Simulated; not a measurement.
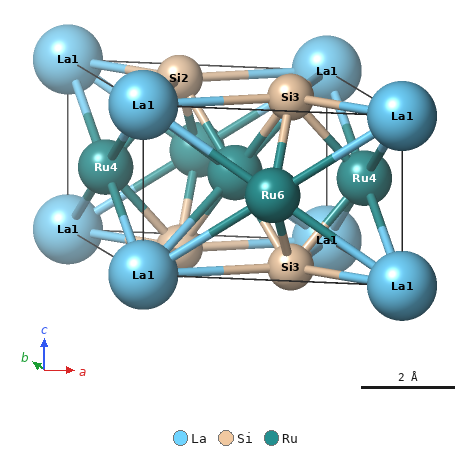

Fig. 1: The input geometry (ball-and-stick view of the cell of the calculation, seen slightly off an axis; atoms are numbered from 1 in the order of the input).

## Geometry relaxation of LaRu₃Si₂

System: LaRu₃Si₂ (P6/mmm, 6 atoms in the cell).
Method: DFT, PBE, plane waves, PAW, no spin polarisation.

The structure derives from a Materials Project entry. Figures and captions count atoms from 1; the log counts them from 0 in places.

What the program printed:
```
band count auto-derived: 43 (N_el = 67.0; filled up to band 34; 41 by the electrons, moments and atoms)
Engine: dft, x86_64-unknown-linux-gnu
Pseudopotentials: kind: paw
Pseudopotential: La, paw, valence charge 11, recommended cutoff 420 eV (normal), La.paw
Pseudopotential: Si, paw, valence charge 4, recommended cutoff 420 eV (normal), Si.paw
Pseudopotential: Ru, paw, valence charge 16, recommended cutoff 420 eV (normal), Ru.paw
Functional definition: PBE
  parameter kappa = 0.804
  parameter beta = 0.06672455060314922
  exchange = pbe_x(kappa = kappa, mu = beta*pi^2/3)
  correlation = pbe_c(beta = beta)
Crystal: 6 atoms, lattice volume = 107.209 Å³
Basis set: ecut = 420 eV, 2113 PW (Γ), exchange–correlation on 80×80×50 points (8 copies of the dense FFT grid, shifted against one another)
Bands: 43, of which v1, the nominal top of the filled ones, is band 34 counted from 1 (33 counted from 0)
Symmetry: 24 space group operations
Space group: P6/mmm (ITA 191), of the structure as read, at distance tolerance 4.8e-5 Å
k-points: 9 of 36
Non-local potential: La, projectors of the file, l = 0: 3, l = 1: 2, l = 2: 2, l = 3: 3
Non-local potential: Si, projectors of the file, l = 0: 2, l = 1: 2, l = 2: 2
Non-local potential: Ru, projectors of the file, l = 0: 3, l = 1: 2, l = 2: 2, l = 3: 1
PAW form: soft (Blöchl's): semilocal exchange-correlation on the pseudo side does not see the compensation charge
PAW one-centre angular grid: La, 590 points (default); XC on 64 Gauss nodes
PAW one-centre angular grid: Si, 110 points (default); XC on 64 Gauss nodes
PAW one-centre angular grid: Ru, 590 points (default); XC on 64 Gauss nodes
Initial density: superposition of atomic densities (neutral atoms: chi_scale 0, normalization atom), corrected by the library's trained network
Initial wavefunctions: pseudopotential atomic-orbital guess
Functional: x = pbe(κ = 0.804, μ = 0.2195149727645171), c = pbe(β = 0.06672455060314922)
SCF iter   1: F=—  HF=-25161.591943 eV  |F-HF|=—  |Δ(HF+E_count)|=         —  Δρ=9.68e-3  dr2=5.97e-2  ethr=1.77e-3  ⟨swp⟩=5.0  Hψ=1320  notcnv=0
preconditioner: auto → Kerker (q_TF=auto, 2.523 Å⁻¹)  [metal: Δε(μ)=0.043 eV  Ē_g=6.784 eV  σ=0.150 eV  W_gap=0.07  n_scr=32 (ndim 8)  ℏωp=23.0 eV  f_vac=0.000  D(μ)=6.24/eV (n_scr^D=56)]
SCF iter   2: F=—  HF=-25161.580139 eV  |F-HF|=—  |Δ(HF+E_count)|=   1.18e-2  Δρ=3.97e-3  dr2=1.40e-2  ethr=8.91e-5  ⟨swp⟩=1.0  Hψ=459  notcnv=0
SCF iter   3: F=—  HF=-25161.576811 eV  |F-HF|=—  |Δ(HF+E_count)|=   3.33e-3  Δρ=9.35e-4  dr2=9.11e-4  ethr=2.08e-5  ⟨swp⟩=2.6  Hψ=612  notcnv=0
SCF iter   4: F=—  HF=-25161.576609 eV  |F-HF|=—  |Δ(HF+E_count)|=   2.02e-4  Δρ=2.31e-4  dr2=3.98e-5  ethr=1.36e-6  ⟨swp⟩=2.1  Hψ=546  notcnv=0
SCF iter   5: F=—  HF=-25161.576713 eV  |F-HF|=—  |Δ(HF+E_count)|=   1.04e-4  Δρ=6.78e-5  dr2=2.82e-6  ethr=5.94e-8  ⟨swp⟩=2.2  Hψ=702  notcnv=0
SCF iter   6: F=—  HF=-25161.576712 eV  |F-HF|=—  |Δ(HF+E_count)|=   3.44e-7  Δρ=1.26e-5  dr2=1.59e-7  ethr=4.21e-9  ⟨swp⟩=2.3  Hψ=570  notcnv=0
SCF iter   7: F=-25161.576712 eV  HF=-25161.576712 eV  |F-HF|=1.18e-8  |Δ(HF+E_count)|=   1.10e-8  Δρ=3.36e-6  dr2=2.34e-8  ethr=1.49e-10  ⟨swp⟩=6.1  Hψ=1568  notcnv=0
SCF 1 converged in 7 iterations: F = -25161.576712 eV  dr2 = 2.34e-8
  greatest PAW one-centre occupation: 0.998 electrons in one spin orbital (limit 2), on the Ru atom at site 4 (counted from 0), in its partial waves of l = 0
relax step   1: F+E_penalty+E_count = -25161.57671247 eV  Δ(F+E_penalty+E_count) = +0.000e0 eV  max|allowed force component| = 2.313e-17 eV/Å  Δτ_max = 0.0000 Å  P = -8.692 GPa  Ω = 107.209 Å³  fix = [volume]  reactions: volume -8.692 GPa  (7 SCF iters, dr2 threshold 1.00e-7 eV, accepted)
Initial density: handed on by an earlier stage of this run
Initial wavefunctions: those handed on with the density
iter 1 solved again at ethr=8.37e-7 eV; its pass at ethr=3.10e-3 eV (dr2=5.61e-4 eV) is discarded
SCF iter   1: F=—  HF=-25161.577548 eV  |F-HF|=—  |Δ(HF+E_count)|=         —  Δρ=6.58e-4  dr2=2.18e-4  ethr=8.37e-7  ⟨swp⟩=2.8  Hψ=1807  notcnv=0
preconditioner: auto → Kerker (q_TF=auto, 2.523 Å⁻¹)  [metal: Δε(μ)=0.004 eV  Ē_g=6.777 eV  σ=0.150 eV  W_gap=0.01  n_scr=32 (ndim 8)  ℏωp=23.0 eV  f_vac=0.000  D(μ)=6.41/eV (n_scr^D=56)]
SCF iter   2: F=—  HF=-25161.577606 eV  |F-HF|=—  |Δ(HF+E_count)|=   5.76e-5  Δρ=2.73e-4  dr2=3.71e-5  ethr=3.26e-7  ⟨swp⟩=1.0  Hψ=387  notcnv=0
SCF iter   3: F=—  HF=-25161.577600 eV  |F-HF|=—  |Δ(HF+E_count)|=   5.74e-6  Δρ=6.99e-5  dr2=3.65e-6  ethr=5.54e-8  ⟨swp⟩=1.7  Hψ=405  notcnv=0
iter 4 did not close the SCF: its close was put off for the readings that it lacked (scf_convergence_deferred on its scf_iter line)
SCF iter   4: F=-25161.577599 eV  HF=-25161.577600 eV  |F-HF|=2.45e-7  |Δ(HF+E_count)|=   3.44e-7  Δρ=1.66e-5  dr2=3.54e-7  ethr=5.45e-9  ⟨swp⟩=2.0  Hψ=656  notcnv=0
iter 5 did not close the SCF: its close was put off for the readings that it lacked (scf_convergence_deferred on its scf_iter line)
SCF iter   5: F=-25161.577600 eV  HF=-25161.577600 eV  |F-HF|=1.04e-8  |Δ(HF+E_count)|=   4.55e-8  Δρ=4.48e-6  dr2=2.21e-8  ethr=5.28e-10  ⟨swp⟩=2.7  Hψ=579  notcnv=0
SCF iter   6: F=-25161.577600 eV  HF=-25161.577600 eV  |F-HF|=1.11e-9  |Δ(HF+E_count)|=   2.23e-9  Δρ=1.13e-6  dr2=1.91e-9  ethr=3.29e-11  ⟨swp⟩=2.1  Hψ=1128  notcnv=0
SCF 2 converged in 6 iterations: F = -25161.577600 eV  dr2 = 1.91e-9
  greatest PAW one-centre occupation: 0.998 electrons in one spin orbital (limit 2), on the Ru atom at site 3 (counted from 0), in its partial waves of l = 0
relax step   2: F+E_penalty+E_count = -25161.57759962 eV  Δ(F+E_penalty+E_count) = -8.872e-4 eV  max|allowed force component| = 3.392e-17 eV/Å  Δτ_max = 0.0000 Å  P = -8.627 GPa  Ω = 107.209 Å³  energy of the carried Pulay correction = -1.201e-5 eV  fix = [volume]  reactions: volume -8.627 GPa  (6 SCF iters, dr2 threshold 4.84e-7 eV, accepted)
Initial wavefunctions: pseudopotential atomic-orbital guess (no wavefunctions were taken with the density)
iter 1 solved again at ethr=2.06e-7 eV; its pass at ethr=3.10e-3 eV (dr2=1.38e-4 eV) is discarded
SCF iter   1: F=—  HF=-25161.577528 eV  |F-HF|=—  |Δ(HF+E_count)|=         —  Δρ=8.77e-6  dr2=1.63e-8  ethr=2.06e-7  ⟨swp⟩=3.4  Hψ=2387  notcnv=0
eigensolver tolerance schedule: the retry pair's looser diagonalisation over-reported the residual by 8493.14 of it (diagonalisation noise at 1.30 of the residual, at the tolerance the schedule requests for it); recorded, not acted on — ethr = c·dr2/N_el stays at c = 1.0e-1
preconditioner: auto → Kerker (q_TF=auto, 2.523 Å⁻¹)  [metal: Δε(μ)=0.005 eV  Ē_g=6.775 eV  σ=0.150 eV  W_gap=0.01  n_scr=32 (ndim 8)  ℏωp=23.0 eV  f_vac=0.000  D(μ)=6.42/eV (n_scr^D=56)]
SCF iter   2: F=—  HF=-25161.577621 eV  |F-HF|=—  |Δ(HF+E_count)|=   9.26e-5  Δρ=4.10e-6  dr2=2.92e-9  ethr=2.43e-11  ⟨swp⟩=3.0  Hψ=980  notcnv=0
SCF iter   3: F=—  HF=-25161.577621 eV  |F-HF|=—  |Δ(HF+E_count)|=   4.28e-9  Δρ=1.44e-6  dr2=5.41e-10  ethr=4.36e-12  ⟨swp⟩=2.4  Hψ=708  notcnv=0
iter 4 did not close the SCF: its close was put off for the readings that it lacked (scf_convergence_deferred on its scf_iter line)
SCF iter   4: F=-25161.577621 eV  HF=-25161.577621 eV  |F-HF|=7.28e-12  |Δ(HF+E_count)|=  7.35e-10  Δρ=3.62e-7  dr2=8.03e-11  ethr=1.00e-12  ⟨swp⟩=2.1  Hψ=526  notcnv=0
iter 5 did not close the SCF: its close was put off for the readings that it lacked (scf_convergence_deferred on its scf_iter line)
SCF iter   5: F=-25161.577621 eV  HF=-25161.577621 eV  |F-HF|=0.00e0  |Δ(HF+E_count)|=  1.46e-11  Δρ=9.09e-8  dr2=1.20e-11  ethr=1.00e-12  ⟨swp⟩=1.0  Hψ=387  notcnv=0
iter 6 did not close the SCF: its close was put off for the readings that it lacked (scf_convergence_deferred on its scf_iter line)
SCF iter   6: F=-25161.577621 eV  HF=-25161.577621 eV  |F-HF|=3.64e-12  |Δ(HF+E_count)|=    0.00e0  Δρ=2.41e-8  dr2=3.63e-13  ethr=1.00e-12  ⟨swp⟩=1.0  Hψ=387  notcnv=0
iter 7 did not close the SCF: its close was put off for the readings that it lacked (scf_convergence_deferred on its scf_iter line)
SCF iter   7: F=-25161.577621 eV  HF=-25161.577621 eV  |F-HF|=1.09e-11  |Δ(HF+E_count)|=  7.28e-12  Δρ=4.95e-9  dr2=2.54e-14  ethr=1.00e-12  ⟨swp⟩=1.0  Hψ=387  notcnv=0
SCF iter   8: F=-25161.577621 eV  HF=-25161.577621 eV  |F-HF|=7.28e-12  |Δ(HF+E_count)|=  7.28e-12  Δρ=2.29e-9  dr2=3.08e-15  ethr=1.00e-12  ⟨swp⟩=1.4  Hψ=825  notcnv=0
SCF 3 converged in 8 iterations: F = -25161.577621 eV  dr2 = 3.08e-15
  greatest PAW one-centre occupation: 0.998 electrons in one spin orbital (limit 2), on the Ru atom at site 5 (counted from 0), in its partial waves of l = 0
relax step   3: F+E_penalty+E_count = -25161.57762104 eV  Δ(F+E_penalty+E_count) = -2.142e-5 eV  max|allowed force component| = 2.776e-17 eV/Å  Δτ_max = 0.0000 Å  P = -8.627 GPa  Ω = 107.209 Å³  fix = [volume]  reactions: volume -8.627 GPa  stress off target by 9.31e-2 GPa on what of the cell is left free  SCF on the basis re-selected at this cell (its energy is not comparable with the rows above)  (8 SCF iters)
```

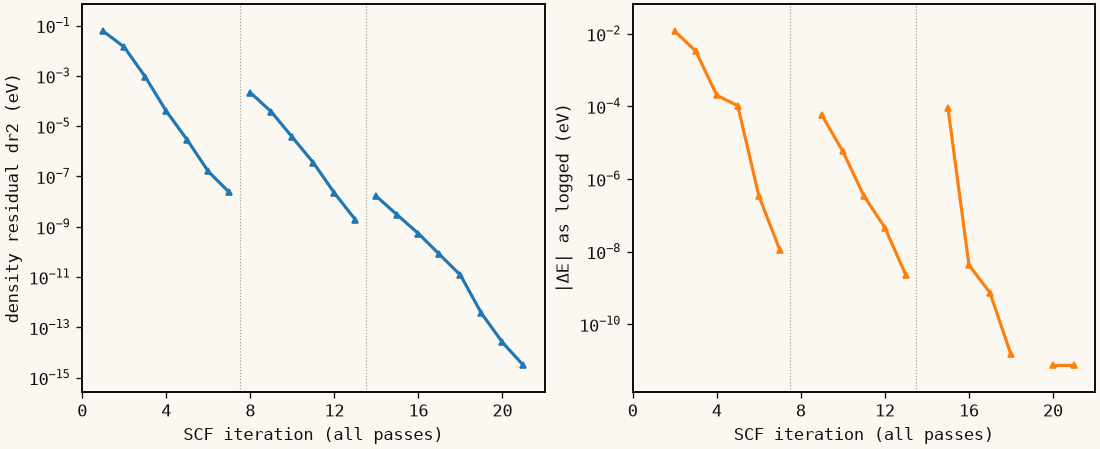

Fig. 2: Convergence of the self-consistent field: density residual dr2 and size of the energy change against the SCF iteration. The dotted lines part the SCF passes of the relaxation: geometry steps, rejected trials and re-solves on a re-selected basis. The passes take 7, 6 and 8 iterations.

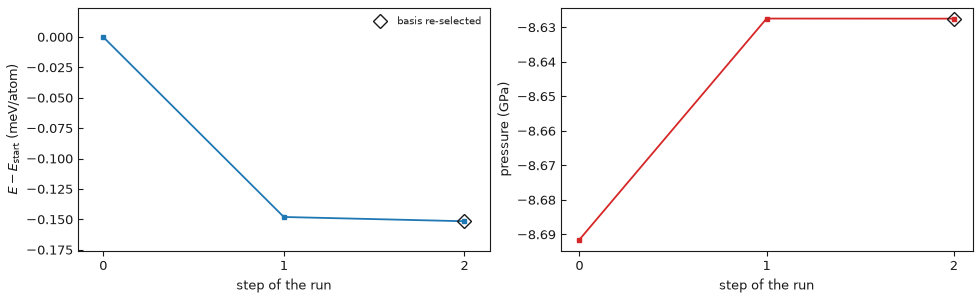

Fig. 3: Progress of the relaxation, step by step (the first geometry is step 0 here and step 1 in the log). No atom moves by more than 0.005 Å relative to the cell. Among the contacts that change: La1–Si2 3.324 → 3.330 Å. The space group stays P6/mmm (No. 191). The energy falls by 0.1 meV per atom in 1 geometry step. All forces vanish by symmetry, so only the cell relaxes. The pressure goes from −8.69 to −8.63 GPa. A last SCF at the same geometry on a re-selected plane-wave basis shifts the energy by next to nothing (0.0 meV per atom). (Atoms are counted from 1 in the order of the input.)

```
basis re-selected at this cell: Δ(F+E_penalty+E_count) = -2.142e-5 eV, ΔP = -0.000 GPa vs the last step (what re-selecting the basis moved, of the pressure what is left beyond the Pulay correction that the steps carried, after the strain that the cell walked since its last selection, with what the two solves' SCF thresholds leave and, on support functions, any second-order correction that the steps lacked; it is no measure of the basis error at this ecutwfc). This SCF's stress stands 9.31e-2 GPa from its target on what of the cell is left free (relax.cell.stress_tol is 1.00e-1 GPa) and its largest allowed force component is 2.78e-17 eV/Å (relax.f_tol is 1.00e-2 eV/Å): within both
SCF converged after 8 iterations
Free energy (F): -25161.577621 eV
Harris-Foulkes:  -25161.577621 eV  (|F-HF|=7.28e-12)
Internal energy: -25161.119318 eV  (E = F + TS)
E sigma→0 (E₀):  -25161.348470 eV
Entropy (-TS):   -0.458303 eV (-76.384 meV/atom)
Fermi energy:    14.876070 eV
--- Per-component energies (eV) ---
  E_band       = -451.563891
  E_kinetic    = 1818.272765
  E_local      = -6146.624066  (includes V_loc(G=0)·N_el)
  E_nonlocal   = 1179.163207
  E_hartree    = 2196.650426
  E_xc         = -821.213862
  E_vxc        = -958.464753  (∫ρ·V_xc dr)
  E_paw        = -16826.459909  (= ΣΔE_a)
  E_vpaw       = -737.211347  (= ΣTr[D̂ρ^β])
  E_aug_tail   = -0.000549  (compensation charges beyond the density's cutoff)
  E_ewald      = -6560.907330
  E_smearing   = -0.458303  (= −TS)
  E_closure    = -0.000000  (closes the sum)
  Σ components = -25161.577621   (vs F -25161.577621, Δ=0.00e0)
--- Forces (eV/Å), atoms counted from 1 ---
  atom   1  La     0.00000000    -0.00000000     0.00000000
  atom   2  Si    -0.00000000     0.00000000     0.00000000
  atom   3  Si     0.00000000    -0.00000000    -0.00000000
  atom   4  Ru     0.00000000     0.00000000     0.00000000
  atom   5  Ru    -0.00000000    -0.00000000     0.00000000
  atom   6  Ru     0.00000000     0.00000000     0.00000000
  max |Σ_I F_I| component: 4.63e-18 eV/Å
--- Stress (GPa, compression-positive) ---
       -8.580947       0.000000      -0.000000
        0.000000      -8.580947       0.000000
       -0.000000       0.000000      -8.720557
  P = ⅓ Tr σ = -8.6275 GPa (-86.275 kbar)
--- Band table (eV; the first three rows and the last of 9) ---
  k-point 0: bands = ["-57.1360", "-57.0989", "-57.0989", "-27.5893", "-27.2809", "-27.2809", "-27.1528", "-27.1058", "-27.1058", "-26.9466", "-26.9466", "-26.8410", "-17.1880", "-0.9571", "-0.9571", "-0.5626", "4.8179", "8.4750", "9.7166", "9.7166", "10.0769", "10.6286", "11.7289", "12.1541", "12.1541", "12.7107", "12.7107", "14.4973", "14.4973", "14.6059", "14.6059", "14.9057", "14.9057", "14.9627", "15.1261", "16.5262", "16.7679", "17.1997", "17.1997", "17.5088", "17.5088", "17.5166", "17.5540"]
  k-point 1: bands = ["-57.1356", "-57.0986", "-57.0986", "-27.5873", "-27.2803", "-27.2803", "-27.1642", "-27.1147", "-27.1147", "-26.9458", "-26.9458", "-26.8405", "-17.1519", "-0.9882", "-0.9201", "-0.9201", "5.5503", "7.4221", "10.0088", "10.5173", "10.5173", "11.7338", "11.9914", "11.9914", "12.3124", "12.3124", "12.3526", "14.1375", "14.2430", "14.2430", "14.6610", "14.6610", "14.6900", "15.2969", "15.2969", "16.4143", "16.4143", "16.5323", "17.2398", "17.3900", "17.3900", "17.6161", "17.6333"]
  k-point 2: bands = ["-57.1352", "-57.0983", "-57.0983", "-27.5852", "-27.2797", "-27.2797", "-27.1757", "-27.1236", "-27.1236", "-26.9450", "-26.9450", "-26.8400", "-17.1153", "-1.3749", "-0.8827", "-0.8827", "6.8565", "6.9189", "8.5075", "11.5325", "11.5325", "11.9089", "11.9089", "12.4235", "12.4235", "12.8742", "13.1602", "13.7532", "14.1385", "14.1385", "14.4537", "14.5467", "14.5467", "14.8717", "14.8717", "14.8887", "14.8887", "16.5384", "17.4117", "17.4409", "17.6423", "17.6423", "17.6571"]
  k-point 8: bands = ["-57.1168", "-57.1168", "-57.0984", "-27.4240", "-27.4240", "-27.2513", "-27.1496", "-27.1496", "-27.1237", "-26.9749", "-26.9032", "-26.9032", "-17.1160", "-1.3469", "-0.8927", "-0.8927", "7.0753", "7.0753", "10.0815", "10.0815", "10.8239", "11.9803", "11.9803", "12.4731", "12.4731", "12.5380", "12.5694", "14.0007", "14.0007", "14.0607", "14.0607", "14.2694", "14.2694", "14.3761", "14.7453", "14.8771", "15.9750", "17.4288", "17.4339", "17.4492", "17.4492", "17.7046", "17.7046"]
--- Relaxed structure (2 steps of the walk, 2 accepted, 1 SCFs on fresh bases) ---
  F+E_penalty+E_count = -25161.57762104 eV   max|allowed force component| = 2.776e-17 eV/Å   (the final SCF, on the basis selected at the relaxed cell)
  cell:  # Å, volume = 107.2095 Å³
    - [5.767832212701208, -2.8916309906675394e-11, 8.987957553221435e-31]
    - [-2.883916106325562, 4.995089220979913, -1.551631960971039e-19]
    - [3.6580700363141816e-34, -1.1617577245857174e-19, 3.721151550376175]
  atoms:
    - { symbol: La, position: [7.758667103313894e-36, 1.1800987079310179e-35, 0.0] }
    - { symbol: Si, position: [0.33333333333333326, 0.6666666666666666, -9.027796614315168e-35] }
    - { symbol: Si, position: [0.6666666666666666, 0.3333333333333333, 8.726870060504662e-35] }
    - { symbol: Ru, position: [-2.7749761116261718e-17, 0.49999999999999994, 0.5] }
    - { symbol: Ru, position: [0.5, 0.5, 0.5] }
    - { symbol: Ru, position: [0.5, 1.2135292704600926e-28, 0.5] }
```

Trajectory as extended XYZ (Å, eV, eV/Å), 3 frames, from step=1 to step=3:
```
6
Lattice="5.7581 0.0000 0.0000 -2.8791 4.9867 0.0000 0.0000 0.0000 3.7337" Properties=species:S:1:pos:R:3:forces:R:3 step=1 energy=-25161.57671 pressure_GPa=-8.69
La    0.0000    0.0000    0.0000    0.0000   0.0000   0.0000
Si    0.0000    3.3245    0.0000    0.0000   0.0000   0.0000
Si    2.8791    1.6622    0.0000    0.0000   0.0000   0.0000
Ru   -1.4395    2.4933    1.8668    0.0000   0.0000   0.0000
Ru    1.4395    2.4933    1.8668    0.0000   0.0000   0.0000
Ru    2.8791    0.0000    1.8668    0.0000   0.0000   0.0000
6
Lattice="5.7678 0.0000 0.0000 -2.8839 4.9951 0.0000 0.0000 0.0000 3.7212" Properties=species:S:1:pos:R:3:forces:R:3 step=2 energy=-25161.57760 pressure_GPa=-8.63
La    0.0000    0.0000    0.0000    0.0000   0.0000   0.0000
Si    0.0000    3.3301    0.0000    0.0000   0.0000   0.0000
Si    2.8839    1.6650    0.0000    0.0000   0.0000   0.0000
Ru   -1.4420    2.4975    1.8606    0.0000   0.0000   0.0000
Ru    1.4420    2.4975    1.8606    0.0000   0.0000   0.0000
Ru    2.8839    0.0000    1.8606    0.0000   0.0000   0.0000
6
Lattice="5.7678 0.0000 0.0000 -2.8839 4.9951 0.0000 0.0000 0.0000 3.7212" Properties=species:S:1:pos:R:3:forces:R:3 step=3 energy=-25161.57762 pressure_GPa=-8.63
La    0.0000    0.0000    0.0000    0.0000   0.0000   0.0000
Si    0.0000    3.3301    0.0000    0.0000   0.0000   0.0000
Si    2.8839    1.6650    0.0000    0.0000   0.0000   0.0000
Ru   -1.4420    2.4975    1.8606    0.0000   0.0000   0.0000
Ru    1.4420    2.4975    1.8606    0.0000   0.0000   0.0000
Ru    2.8839    0.0000    1.8606    0.0000   0.0000   0.0000
```

The run was set up as follows.

Input:
```yaml
crystal:
  lattice:
    - [5.7581331535, 0.0, 0.0]
    - [-2.8790665767, 4.9866895893, 0.0]
    - [0.0, 0.0, 3.7336980007]
  atoms:
    - { symbol: La, position: [0.0, 0.0, 0.0] }
    - { symbol: Si, position: [0.3333333333, 0.6666666667, 0.0] }
    - { symbol: Si, position: [0.6666666667, 0.3333333333, 0.0] }
    - { symbol: Ru, position: [0.0, 0.5, 0.5] }
    - { symbol: Ru, position: [0.5, 0.5, 0.5] }
    - { symbol: Ru, position: [0.5, 0.0, 0.5] }
basis:
  ecutwfc: 420
kpoints:
  mp_grid: { grid: [3, 3, 4] }
hamiltonian:
  xc: pbe
scf:
  occupations: { method: fermi_dirac, width: 0.15 }
output:
  forces: true
  stress: true
  eigenvalues: true
relax:
  adjacent_minimum: "off"
  f_tol: 0.01
  max_steps: 30
  cell: { stress_tol: 0.1, fix: [volume] }
```

Run as:
```bash
dft run input.yaml --threads 1 --pin off --max-ram 2560MiB --backend cpu --events-out ev --progress --plain --runs-dir out
```

Results in brief:

```csv
quantity,value
outcome,converged
space group (tolerance 0.01 Å),P6/mmm (191)
electrons treated,67
free energy,−25161.5776 eV
Fermi energy,14.876 eV
gap on the k-point mesh,none (metallic)
pressure,−8.63 GPa
final volume,107.21 Å³
largest force (length of the vector) at the end,under 0.001 eV/Å
final cell,"a = 5.768 Å, b = 5.768 Å, c = 3.721 Å, α = 90.00°, β = 90.00°, γ = 120.00°"
hardware,"1 thread of Intel Xeon (Sapphire Rapids), 192 GiB of memory available, shared host"
wall time,10 s
peak memory,0.46 GiB
```

Notes:

Settings chosen away from the usual ones: volume x 1.06, shape and atoms relaxed. These settings are looser than, or depart from, a standard set-up, so the numbers are not reference values for this system. Results for this metal are sensitive to the k-point mesh.
